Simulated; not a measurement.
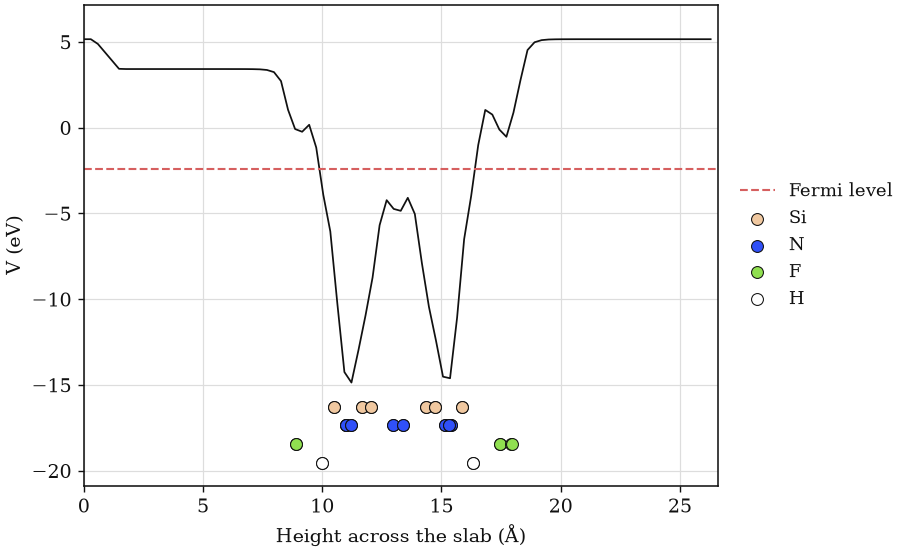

Plane-averaged electrostatic potential energy of an electron across the slab; circles at the bottom mark the heights of the atoms (positions after relaxation).

Calculation on a (100) slab cut from Si₃N₄ (P6_3/m), of composition Si₆H₂N₈F₃ (not the bulk's), ended by Si planes, 38 atoms in the cell.

DFT PBE+D3(BJ), scalar-relativistic, plane waves, PAW, no spin polarisation, 3×2×1 k mesh, 420 eV cutoff, Gaussian smearing of 0.05 eV.

### Read off the work function of each face.

The work function is 7.57 eV at the right face and 5.83 eV at the left.

### Do the two faces differ, and what does that say about the slab's dipole?

The vacuum level is 1.74 eV higher at the right than at the left, so the slab carries a dipole along its normal; the ramp in the vacuum, at or near the edge of the plot, is the dipole correction that keeps each side flat.

Timing: the PBE+D3(BJ) relaxation behind this (38 atoms in its input) needed 30 min on 4 threads of Intel Xeon Platinum 8259CL (Skylake/Cascade Lake), with a peak memory of 2.5 GiB. The host was shared with other jobs. The program was a development build.
